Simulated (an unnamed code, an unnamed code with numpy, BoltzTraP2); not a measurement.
## CdSe: electron mobility, acoustic against temperature, fitted and tested on a withheld row

System: CdSe, 1 Cd and 1 Se in the cell, space group F-43m. Cell as run: a = 4.248, b = 4.248, c = 4.248 Å, angles 60.0, 60.0, 60.0°, 2 atoms. From the study “CdSe: polar coupling, polarons and model mobilities”.

Method: DFT LDA, scalar-relativistic, plane waves, PAW (unnamed code). Settings shared by all rows: cutoff 420 eV. The relaxation-time mobilities include in-scattering, computed again from the inputs after a first pass without it. The continuum model cannot tell whether a carrier traps itself on a few atoms, as holes do in many halides and oxides. Two models stand side by side: the polaron model dresses the carrier and counts polar modes alone, while the relaxation-time model keeps the bare mass and adds acoustic and impurity scattering, so their mobilities need not agree. Hellwarth's formula also reads low where kT is well under the phonon energy, by about 3kT/2ħω. These are closed-form models on parabolic, isotropic bands, good for trends.

Models at n = N_ionised = 1e16 cm^-3; no intervalley or optical deformation scattering.

Results; the value marked ? is withheld:

| temperature (K) | electron mobility, acoustic (cm²/Vs) |
| --- | --- |
| 100 | 4050000 |
| 150 | 2240000 |
| 200 | 1460000 |
| 300 | 802000 |
| 400 | 522000 |
| 500 | 374000 |
| 700 | ? |

Q: What electron mobility, acoustic should the row at temperature = 700 K hold? Fit a suitable law to the other rows.

**Law.** Phonon-limited mobilities often follow a power of the temperature over a limited range, a straight line of ln μ against ln T. Only rows from 200 K up are used. In symbols, ln μ = c0 + c1 ln T, with electron mobility, acoustic in cm²/Vs.

**Fit.** Least squares on 4 rows: the means are 5.80205 for ln T and 13.4466 for ln μ; the sums about the means are Sxx = 0.469506 and Sxy = -0.697849. So c1 = Sxy/Sxx = -1.4863 and c0 = 13.4466 − c1 × 5.80205 = 22.07.

| temperature (K) | ln T | ln μ | computed | fit | computed − fit |
| --- | --- | --- | --- | --- | --- |
| 200 | 5.2983 | 14.1939 | 1460000 | 1461738.0 | -1738.0 |
| 300 | 5.7038 | 13.5949 | 802000 | 800060.0 | 1940.0 |
| 400 | 5.9915 | 13.1654 | 522000 | 521692.5 | 307.5 |
| 500 | 6.2146 | 12.8320 | 374000 | 374459.9 | -459.9 |

The exponent is c1 = -1.49, so μ goes as T^-1.5 over this range. This recovers the T^(−3/2) law that the deformation-potential formula has built in.

**Prediction.** At temperature = 700 K, ln T = 6.5511, the fit gives ln μ = 12.3331, so the law predicts 227089.6 cm²/Vs. The computed value is 226000 cm²/Vs, 1089.6 below the prediction. The row lies beyond the fitted rows, so this is an extrapolation.

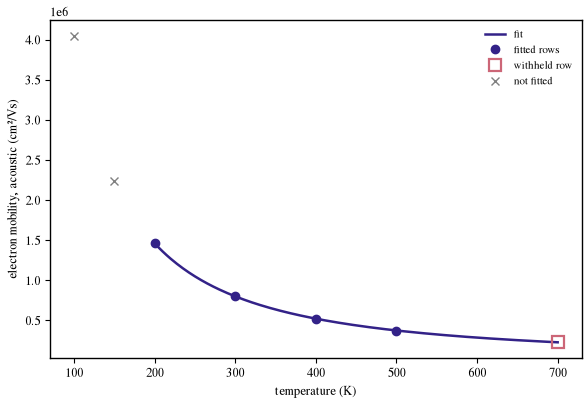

The rows, the fitted law and the withheld row.

Wall times in the study that this comes from, which may hold more runs than are used here (LDA, CdSe, 2 atoms), all on 2 threads of Arm Neoverse V2, shared host:

| program | run | k-mesh | cutoff | dense mesh | runs | wall time |
| --- | --- | --- | --- | --- | --- | --- |
| unnamed code | SCF | 6×6×6 | 420 eV | – | 1 | 0.74 s |
| unnamed code | cell relaxation | 10×10×10 | 420 eV | – | 2 | 4.6 to 12 s each |
| unnamed code | SCF, dense-mesh levels and bands, from a saved state | 10×10×10 | 420 eV | 20×20×20 | 1 | 11 s |
| unnamed code | SCF and states at listed k-points, from a saved state | 10×10×10 | 420 eV | – | 1 | 5.4 s |
| BoltzTraP2 | BoltzTraP2 interpolation and integration | – | – | 20×20×20 | 1 | 4.2 s |
| unnamed code | SCF and states at listed k-points | 8×8×8 | 420 eV | – | 4 | 1.8 to 3.5 s each |
| unnamed code | relaxation of atoms and states at listed k-points | 8×8×8 | 420 eV | – | 2 | 9.2 to 10 s each |
| unnamed code | DFPT phonons | 10×10×10 | 420 eV | – | 1 | 65 s |

[Hosts, paths, dates, database ids (printed as entryN), source tags and the programs' standing remarks are cut or masked in the printed files.]
